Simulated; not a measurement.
# CH3Br (triplet): correlated methods under varied settings at distance Br1–H2 along a hydrogen transfer = 1.677 Å

What do other methods and options give for CH3Br (triplet) at this geometry, and how long do they take?

Computed with an electronic-structure code, Gaussian basis. Level: the settings change from run to run.

8 further runs of the same task are left out: 2 for a mislabelled method, 5 that didn't finish, 1 set aside as unsound or not needed.

## Step 1: The geometry

The geometry derives from fragments relaxed apart (PBE0/def2-TZVP) and kept rigid, so it is no stationary point. A hydrogen atom is moved between rigid fragments. No spin-orbit coupling is included. The filled d shell of Br may be among the frozen orbitals whatever the setting's name suggests; the logs give the count.

5 atoms, charge 0, spin multiplicity 3.

Atoms are counted from 1 here; the program's logs count them from 0.

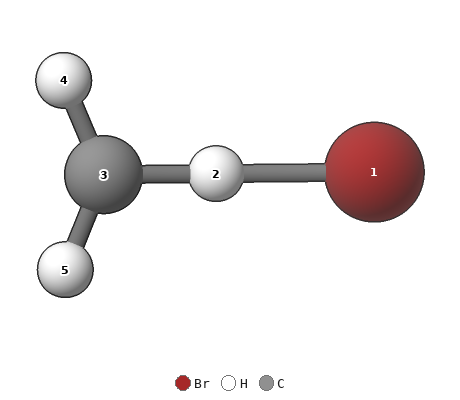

The structure; bromine red, hydrogen white, carbon grey; atoms are numbered from 1 in the order of the file.

## Step 2: CASSCF(12,7)/cc-pVDZ

The input, in.yaml:

```yaml
crystal:
  periodic: [false, false, false]
  atoms:
    - {symbol: Br, position_ang: [-0.450482, 0.000000, 0.000000]}
    - {symbol: H, position_ang: [1.226518, 0.000000, 0.000000]}
    - {symbol: C, position_ang: [2.418518, 0.000000, 0.000000]}
    - {symbol: H, position_ang: [2.832986, 0.000000, 0.996161]}
    - {symbol: H, position_ang: [2.832986, 0.000000, -0.996161]}
basis:
  gaussian: {orbitals: cc-pVDZ, fitting: {mean_field: def2-universal-jkfit}}
magnetization: {spin_polarized: false, initial_magnetization: 2}
hamiltonian: {pseudopotentials: {relativity: none}}
correlation: {active_space: {window: {electrons: 12, orbitals: 7}, states: [{multiplicity: 3, weights: [1, 1, 0.5]}]}}
output: {forces: true}
```

Run with:

```bash
$ dft run in.yaml --threads 1 --pin off --events-out ev --progress --plain --max-ram 2393MiB
```

Log:

```text
Functional definition: HF
  name "HF"
  cite "Fock, Z. Phys. 61, 126 (1930) doi:10.1007/BF01340294"
  parent pbe
  exchange = exact_x
  correlation = 0
395 factors; integrals over basis functions are off by at most 2.5e-1 eV
mean field evaluation 1: about -71072.1077 eV, gradient 1.2e1 eV
mean field evaluation 2: about -71072.8095 eV, gradient 3.8e0 eV
mean field evaluation 4: about -71072.9107 eV, gradient 7.0e-1 eV
mean field evaluation 8: about -71072.9233 eV, gradient 1.1e-6 eV
mean field evaluation 16: about -71071.6767 eV, gradient 2.5e-2 eV
mean field -71072.92329138 eV, -2611.8817560004 hartree, gradient 1.1e-6 eV, S^2 2.000000; 6 other end points of the search recorded, 0 dependent functions left out
reference -71072.92329138 eV, -2611.8817560004 hartree; 23, 21 occupied and 33, 35 virtual orbitals, 395 factors
state -71072.84640489 eV, -2611.8789304742 hartree
state -71071.65170687 eV, -2611.8350261316 hartree
state -71071.64239104 eV, -2611.8346837813 hartree
the calculation of the forces begins
Total energy: -71072.12772291 eV, -2611.8525193986 hartree
Atom 0 at    -0.450482     0.000000     0.000000 Å, force    -4.682939    -0.000000    -0.000000 eV/Å
Atom 1 at     1.226518     0.000000     0.000000 Å, force     5.919788     0.000000     0.000000 eV/Å
Atom 2 at     2.418518     0.000000     0.000000 Å, force    -3.019892    -0.000000     0.000000 eV/Å
Atom 3 at     2.832986     0.000000     0.996161 Å, force     0.891521     0.000000    -0.323565 eV/Å
Atom 4 at     2.832986     0.000000    -0.996161 Å, force     0.891521     0.000000     0.323565 eV/Å
Dipole moment:    -0.019548     0.000000    -0.000000 e Å
```

Run time: 1 s. Hardware: 1 thread of AMD EPYC 9R45, shared host.

From the report: 49 determinants; active occupations (of the averaged states) 2.00, 2.00, 2.00, 1.80, 1.60, 1.60, 1.00.

## Step 3: NEVPT2(8,6)/cc-pVDZ

The input, in.yaml:

```yaml
crystal:
  periodic: [false, false, false]
  atoms:
    - {symbol: Br, position_ang: [-0.450482, 0.000000, 0.000000]}
    - {symbol: H, position_ang: [1.226518, 0.000000, 0.000000]}
    - {symbol: C, position_ang: [2.418518, 0.000000, 0.000000]}
    - {symbol: H, position_ang: [2.832986, 0.000000, 0.996161]}
    - {symbol: H, position_ang: [2.832986, 0.000000, -0.996161]}
basis:
  gaussian: {orbitals: cc-pVDZ}
magnetization: {spin_polarized: false, initial_magnetization: 2}
correlation: {method: sc_nevpt2, electrons: outside_noble_gas, active_space: {window: {electrons: 8, orbitals: 6}}}
```

Same command.

Log:

```text
Functional definition: HF
  name "HF"
  cite "Fock, Z. Phys. 61, 126 (1930) doi:10.1007/BF01340294"
  parent pbe
  exchange = exact_x
  correlation = 0
577 factors; integrals over basis functions are off by at most 1.4e-3 eV
mean field evaluation 1: about -71072.0900 eV, gradient 1.2e1 eV
mean field evaluation 2: about -71072.1075 eV, gradient 1.2e1 eV
mean field evaluation 4: about -71072.8914 eV, gradient 1.4e0 eV
mean field evaluation 8: about -71072.9238 eV, gradient 1.7e-1 eV
mean field evaluation 16: about -71072.8041 eV, gradient 1.4e0 eV
mean field evaluation 32: about -71071.6666 eV, gradient 1.1e0 eV
mean field -71072.92452995 eV, -2611.8818015170 hartree, gradient 7.9e-6 eV, S^2 2.000000; 6 other end points of the search recorded, 0 dependent functions left out
reference -71072.92452995 eV, -2611.8818015170 hartree; 23, 21 occupied and 33, 35 virtual orbitals, 577 factors
state -71073.62896625 eV, -2611.9076890737 hartree
state -71073.62896625 eV, -2611.9076890737 hartree; corrected -71079.62023125 eV, -2612.1278640013 hartree
Total energy: -71079.62023125 eV, -2612.1278640013 hartree
```

Wall time 1.3 s (1 thread of AMD EPYC 9R45, shared host).

From the report: 100 determinants; active occupations 2.00, 2.00, 1.97, 1.00, 1.00, 0.03.

## Step 4: MP2 on UHF/cc-pVDZ

Changes to in.yaml since step 3:

```diff
@@ -10,3 +10,4 @@
   gaussian: {orbitals: cc-pVDZ}
-magnetization: {spin_polarized: false, initial_magnetization: 2}
-correlation: {method: sc_nevpt2, electrons: outside_noble_gas, active_space: {window: {electrons: 8, orbitals: 6}}}
+magnetization: {spin_polarized: true, initial_magnetization: 2}
+correlation: {method: mp2, electrons: valence}
+output: {forces: true}
```

Launched as before.

Log, cut to the lines that bear on the results:

```text
Functional definition: HF
  name "HF"
  cite "Fock, Z. Phys. 61, 126 (1930) doi:10.1007/BF01340294"
  parent pbe
[...]
577 factors; integrals over basis functions are off by at most 1.4e-3 eV
[...]
mean field -71073.28717209 eV, -2611.8951283700 hartree, gradient 7.1e-6 eV, S^2 2.041881; 2 other end points of the search recorded, 0 dependent functions left out
10 core orbitals not correlated: weight in the atoms' cores, before any rotation towards them, 1.000 or more for the frozen orbitals, at most 0.000 for the correlated occupied ones
reference -71073.28717209 eV, -2611.8951283700 hartree; 13, 11 occupied and 33, 35 virtual orbitals, 577 factors
second order -6.68075684 eV of doubles, -0.00000000 eV of singles
[...]
Total energy: -71079.96792893 eV, -2612.1406416554 hartree
Atom 0 at    -0.450482     0.000000     0.000000 Å, force    -1.315980     0.000000     0.000000 eV/Å
Atom 1 at     1.226518     0.000000     0.000000 Å, force     1.603108    -0.000000    -0.000000 eV/Å
Atom 2 at     2.418518     0.000000     0.000000 Å, force    -1.475901     0.000000     0.000000 eV/Å
Atom 3 at     2.832986     0.000000     0.996161 Å, force     0.594387     0.000000     0.162712 eV/Å
Atom 4 at     2.832986     0.000000    -0.996161 Å, force     0.594387    -0.000000    -0.162712 eV/Å
Dipole moment:     0.349010     0.000000     0.000000 e Å
```

It took 0.9 s on 1 thread of AMD EPYC 9R45, shared host.

From the report: ⟨S²⟩ of the determinant 2.042 (pure triplet: 2.00).

## Step 5: MRCISD+Q(relaxed)(2,3)/6-31G

Changes to in.yaml since step 4:

```diff
@@ -9,5 +9,5 @@
 basis:
-  gaussian: {orbitals: cc-pVDZ}
-magnetization: {spin_polarized: true, initial_magnetization: 2}
-correlation: {method: mp2, electrons: valence}
-output: {forces: true}
+  gaussian: {orbitals: 6-31G}
+magnetization: {spin_polarized: false, initial_magnetization: 2}
+correlation: {method: fic_mrcisd_q_relaxed, electrons: outside_noble_gas, active_space: {window: {electrons: 2, orbitals: 3}}}
+accuracy: high
```

Launched as before.

Log, cut to the lines that bear on the results:

```text
Functional definition: HF
  name "HF"
  cite "Fock, Z. Phys. 61, 126 (1930) doi:10.1007/BF01340294"
  parent pbe
[...]
789 factors; integrals over basis functions are off by at most 3.9e-9 eV
[...]
mean field -71063.51231801 eV, -2611.5359091082 hartree, gradient 2.9e-8 eV, S^2 2.000000; 6 other end points of the search recorded, 0 dependent functions left out
reference -71063.51231801 eV, -2611.5359091082 hartree; 23, 21 occupied and 21, 23 virtual orbitals, 789 factors
state -71063.51231801 eV, -2611.5359091082 hartree
contracted CI cycle   1: correlation 0.00000000 eV, 0.0000000000 hartree, residual 1.58e1 eV
contracted CI cycle   2: correlation -3.55991020 eV, -0.1308242867 hartree, residual 2.37e0 eV
contracted CI cycle   3: correlation -3.67243717 eV, -0.1349595769 hartree, residual 6.14e-1 eV
contracted CI cycle   4: correlation -3.67990380 eV, -0.1352339705 hartree, residual 1.76e-1 eV
[...]
contracted CI cycle   8: correlation -3.68078613 eV, -0.1352663954 hartree, residual 4.20e-3 eV
contracted CI cycle   9: correlation -3.68078653 eV, -0.1352664100 hartree, residual 1.44e-3 eV
contracted CI cycle  10: correlation -3.68078658 eV, -0.1352664118 hartree, residual 5.15e-4 eV
contracted CI cycle  11: correlation -3.68078658 eV, -0.1352664120 hartree, residual 1.65e-4 eV
contracted CI cycle  12: correlation -3.68078658 eV, -0.1352664120 hartree, residual 4.41e-5 eV
contracted CI cycle  13: correlation -3.68078658 eV, -0.1352664120 hartree, residual 1.20e-5 eV
contracted CI cycle  14: correlation -3.68078658 eV, -0.1352664120 hartree, residual 3.07e-6 eV
contracted CI cycle  15: correlation -3.68078658 eV, -0.1352664120 hartree, residual 8.52e-7 eV
state -71063.51231801 eV, -2611.5359091082 hartree; corrected -71067.45305013 eV, -2611.6807283424 hartree
WARN: 1 active orbitals are nearly empty or full. The corrections depend on them more than the energy does, and are more stable in an active space without them
Total energy: -71067.45305013 eV, -2611.6807283424 hartree
```

It took 1.4 s on 1 thread of AMD EPYC 9R45, shared host.

From the report: 4 determinants; active occupations 1.00, 1.00, 0.00. The report marks this result as in doubt.

## Step 6: MP2 on UHF/cc-pVDZ

Changes to in.yaml since step 5:

```diff
@@ -9,5 +9,4 @@
 basis:
-  gaussian: {orbitals: 6-31G}
-magnetization: {spin_polarized: false, initial_magnetization: 2}
-correlation: {method: fic_mrcisd_q_relaxed, electrons: outside_noble_gas, active_space: {window: {electrons: 2, orbitals: 3}}}
-accuracy: high
+  gaussian: {orbitals: cc-pVDZ}
+magnetization: {spin_polarized: true, initial_magnetization: 2}
+correlation: {method: mp2, electrons: valence}
```

Same command.

Log:

```text
Functional definition: HF
  name "HF"
  cite "Fock, Z. Phys. 61, 126 (1930) doi:10.1007/BF01340294"
  parent pbe
  exchange = exact_x
  correlation = 0
577 factors; integrals over basis functions are off by at most 1.4e-3 eV
mean field evaluation 1: about -71072.1696 eV, gradient 1.0e1 eV
mean field evaluation 2: about -71072.1888 eV, gradient 1.0e1 eV
mean field evaluation 4: about -71073.2528 eV, gradient 1.4e0 eV
mean field evaluation 8: about -71073.2870 eV, gradient 7.3e-2 eV
mean field evaluation 16: about -71071.8655 eV, gradient 1.1e0 eV
mean field -71073.28717209 eV, -2611.8951283700 hartree, gradient 7.1e-6 eV, S^2 2.041881; 2 other end points of the search recorded, 0 dependent functions left out
10 core orbitals not correlated: weight in the atoms' cores, before any rotation towards them, 1.000 or more for the frozen orbitals, at most 0.000 for the correlated occupied ones
reference -71073.28717209 eV, -2611.8951283700 hartree; 13, 11 occupied and 33, 35 virtual orbitals, 577 factors
second order -6.68075684 eV of doubles, -0.00000000 eV of singles
Total energy: -71079.96792893 eV, -2612.1406416554 hartree
```

Wall time 0.57 s (1 thread of AMD EPYC 9R45, shared host).

From the report: ⟨S²⟩ of the determinant 2.042 (pure triplet: 2.00).

## Step 7: CCSD on UHF/cc-pVDZ

Changes to in.yaml since step 6:

```diff
@@ -11,2 +11,2 @@
 magnetization: {spin_polarized: true, initial_magnetization: 2}
-correlation: {method: mp2, electrons: valence}
+correlation: {method: ccsd, electrons: outside_noble_gas, diis_vectors: 4}
```

Same command.

Log, cut to the lines that bear on the results:

```text
Functional definition: HF
  name "HF"
  cite "Fock, Z. Phys. 61, 126 (1930) doi:10.1007/BF01340294"
  parent pbe
[...]
577 factors; integrals over basis functions are off by at most 1.4e-3 eV
[...]
mean field -71073.28717209 eV, -2611.8951283700 hartree, gradient 7.1e-6 eV, S^2 2.041881; 4 other end points of the search recorded, 0 dependent functions left out
determinant -71073.28717209 eV, -2611.8951283700 hartree, with singles and doubles -71080.57661571 eV, -2612.1630104819 hartree
determinant -71071.88802045 eV, -2611.8437104957 hartree, with singles and doubles -71079.18540334 eV, -2612.1118843704 hartree
determinant -71071.88235157 eV, -2611.8435021683 hartree, with singles and doubles -71079.18429627 eV, -2612.1118436865 hartree
15 core orbitals not correlated: weight in the atoms' cores, before any rotation towards them, 1.000 or more for the frozen orbitals, at most 0.000 for the correlated occupied ones
reference -71073.28717209 eV, -2611.8951283700 hartree; 8, 6 occupied and 33, 35 virtual orbitals, 577 factors
second order -6.32103396 eV of doubles, -0.00000000 eV of singles
cycle   1  -7.28958719 eV  change   -1.4e-4 eV  update   3.8e-4
[...]
cycle   6  -7.28972949 eV  change   -5.8e-6 eV  update   4.6e-6
Total energy: -71080.57690158 eV, -2612.1630209878 hartree
```

Run time: 1.8 s. Hardware: 1 thread of AMD EPYC 9R45, shared host.

From the report: ⟨S²⟩ of the determinant 2.042 (pure triplet: 2.00); correlation -7.2897 eV; T1 0.011; largest double amplitude 0.05.

## Step 8: BCCD(T)/cc-pVDZ

Changes to in.yaml since step 7:

```diff
@@ -11,2 +11,4 @@
 magnetization: {spin_polarized: true, initial_magnetization: 2}
-correlation: {method: ccsd, electrons: outside_noble_gas, diis_vectors: 4}
+hamiltonian: {xc: {name: PBE0}}
+correlation: {method: bccd_t, electrons: outside_noble_gas}
+scf: {lower_state_search: full}
```

The command is unchanged.

Log, cut to the lines that bear on the results:

```text
Functional definition: PBE0
  name "PBE0"
  cite "Adamo & Barone, J. Chem. Phys. 110, 6158 (1999) doi:10.1063/1.478522"
  cite "Perdew, Burke & Ernzerhof, Phys. Rev. Lett. 77, 3865 (1996) doi:10.1103/PhysRevLett.77.3865"
  parent pbe
[...]
577 factors; integrals over basis functions are off by at most 1.4e-3 eV
[...]
mean field -71118.49952337 eV, -2613.5566516335 hartree, gradient 4.2e-6 eV, S^2 2.010958; 7 other end points of the search recorded, 0 dependent functions left out
15 core orbitals not correlated: weight in the atoms' cores, before any rotation towards them, 1.000 or more for the frozen orbitals, at most 0.000 for the correlated occupied ones
reference -71072.97263062 eV, -2611.8835691840 hartree; 8, 6 occupied and 33, 35 virtual orbitals, 577 factors
second order -6.55320832 eV of doubles, -0.15206239 eV of singles
cycle   1  -7.29318699 eV  change   -5.9e-1 eV  update   5.0e-2
[...]
cycle  10  -7.49916038 eV  change    1.4e-6 eV  update   7.9e-6
perturbative correction -0.14327279 eV, -0.0052651779 hartree
Total energy: -71080.61506379 eV, -2612.1644234228 hartree
```

Wall time 3.1 s (1 thread of AMD EPYC 9R45, shared host).

From the report: ⟨S²⟩ of the determinant 2.011 (pure triplet: 2.00); correlation -7.6424 eV; largest double amplitude 0.05.

## Step 9: All runs side by side

Where basis and cores are those of an earlier UCCSDT(Q)/cc-pVDZ run (-71080.7437 eV), and the state is the same kind, the miss against it is given. † marks a result that the program doubts.

```tsv
level	correlated	functions	energy (eV)	from UCCSDT(Q) (meV)	time
CASSCF(12,7)/cc-pVDZ (mean of several states)		56	-71072.1277		1 s
NEVPT2(8,6)/cc-pVDZ	outside noble gas	56	-71079.6202	1123.5	1.3 s
MP2 on UHF/cc-pVDZ	valence	56	-71079.9679		0.9 s
MRCISD+Q(relaxed)(2,3)/6-31G †	outside noble gas	44	-71067.4531		1.4 s
MP2 on UHF/cc-pVDZ	valence	56	-71079.9679		0.57 s
CCSD on UHF/cc-pVDZ	outside noble gas	56	-71080.5769	166.8	1.8 s
BCCD(T)/cc-pVDZ (on PBE0 orbitals)	outside noble gas	56	-71080.6151	128.6	3.1 s
```

## Step 10: Summary of results

```
quantity                                      value
    runs                                          7
quickest                 MP2 on UHF/cc-pVDZ, 0.57 s
 slowest  BCCD(T)/cc-pVDZ (on PBE0 orbitals), 3.1 s
```

What this shows: Total energies in different bases, with other cores or another treatment of relativity can't be set against each other. BCCD(T)/cc-pVDZ (on PBE0 orbitals) took 5 times as long as MP2 on UHF/cc-pVDZ; the jobs differ in more than the method. Among the correlated runs with a miss given, it spans +129 to +1123 meV. Cores frozen from Kohn-Sham orbitals shift the total energy.
